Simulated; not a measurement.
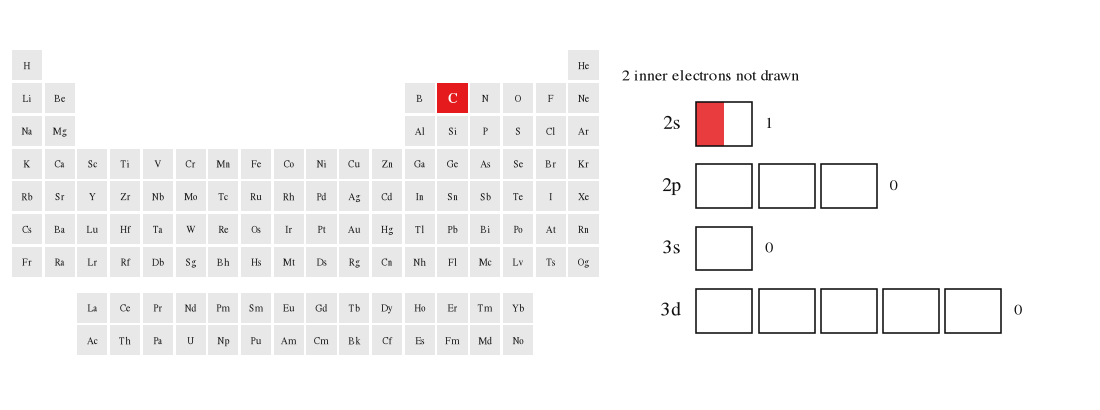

**Figure 1.** Left, the place of carbon in the periodic table; right, the outer shells as the input fills them: a box for each of the 2l + 1 orbitals, shaded by the share of the shell that is filled, with the electron count at the right.

C³⁺: atomic calculation

- system: the C³⁺ ion in the configuration [He] 2s1 (high spin).
- method: scalar-relativistic Kohn-Sham, BLYP, spin-polarised, spherical densities, point nucleus (the in-house radial solver)

**Input file**
```
Z 6
configuration [He] 2s1 2p0 3s0 3d0
relativity scalar-relativistic
functional b88,lyp
spin polarised
nucleus point
c 137.035999084
```

Energies in input and log are in hartree, lengths in bohr.

Hardware: 1 thread of Arm Neoverse V2, 23 GiB of memory available, shared host.

Launched within a batch (the task file carries these settings):
```bash
python <driver script> task.json out
```

**Output**
```
1s      1   1.0000         -12.22627765
2s      1   1.0000          -2.11699019
2p      1   0.0000          -1.81726644
3s      1   0.0000          -0.75648013
3d      1   0.0000          -0.64025838
1s      2   1.0000         -12.19225587
2s      2   0.0000          -1.94596326
2p      2   0.0000          -1.67061996
3s      2   0.0000          -0.72036848
3d      2   0.0000          -0.57963526
Etot -34.799690594092084
Ekin 34.774701724365485
Encl -74.92163746606552
Eh 9.354764331460109
Exc -4.007519183852157
err 9.012188928514569e-10
it 13
```

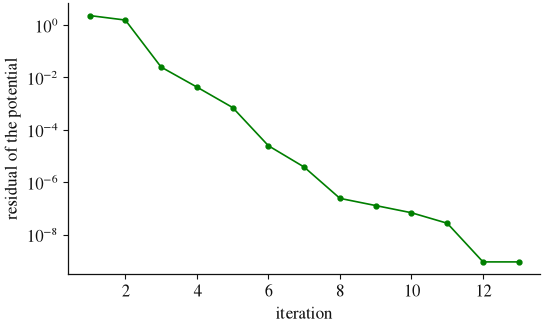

**Figure 2.** Convergence: residual of the potential against the iteration. The residual falls almost steadily, with no more than small rises or pauses. It goes from 2.3 to 9.0×10⁻¹⁰ in 13 steps.

**Orbitals**

| orbital | occupation | energy (eV) | ⟨r⟩ (bohr) | outer maximum (bohr) |
| --- | --- | --- | --- | --- |
| 1s up | 1 | −332.694 | 0.2691 | 0.173 |
| 1s down | 1 | −331.768 | 0.2693 | 0.174 |
| 2s up | 1 | −57.606 | 1.268 | 1.07 |
| 2p up | 0 | −49.450 | 1.186 | 0.945 |

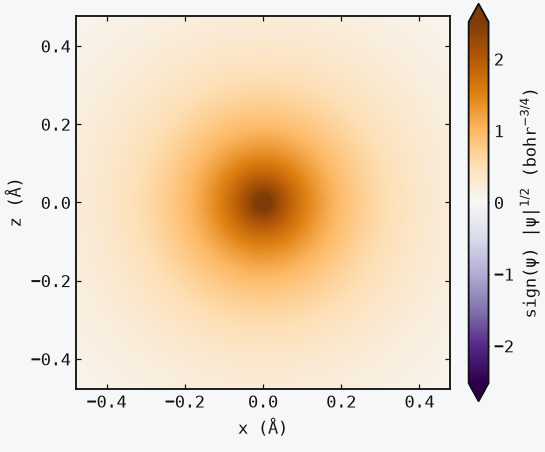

**Figure 3.** The 1s orbital of up spin. In the xz plane through the nucleus, the colour gives the signed square root of ψ. (1 bohr = 0.529 Å.) The radial function comes from the spherical calculation and is multiplied by a real spherical harmonic; the overall sign is chosen so that the largest lobe of P(r) is positive; at the scalar-relativistic level it is the large component. It has no angular node and no radial node. The maximum of P² lies at 0.173 bohr, ⟨r⟩ = 0.269 bohr, 90 % of the charge lies within 0.483 bohr, and the eigenvalue is −332.7 eV, with 1 electron in the shell for this spin.

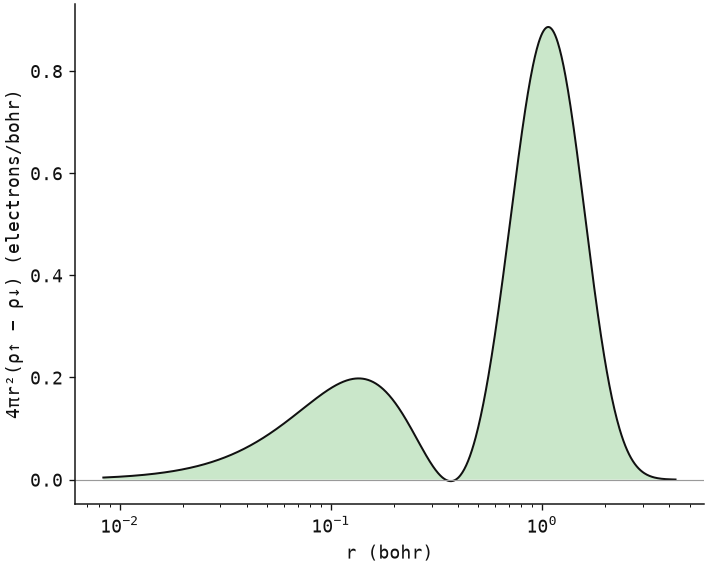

**Figure 4.** The radial spin density. The curve integrates to 1 unpaired electron, held by 2s (+1). Its largest value, 0.886 electrons/bohr, lies near r = 1.1 bohr. Regions of the opposite sign are negligible.

**Summary**

- outcome: converged
- total energy: −34.799691 hartree
- kinetic energy: 34.774702 hartree
- electron–nucleus energy: −74.921637 hartree
- Hartree energy: 9.354764 hartree
- exchange–correlation energy: −4.007519 hartree
- radius at density 0.001 e/bohr³: 2.44 bohr
- SCF iterations: 13

The run behind this took 0.06 s of wall time on one thread of Arm Neoverse V2. The machine was shared, so the time is rough.
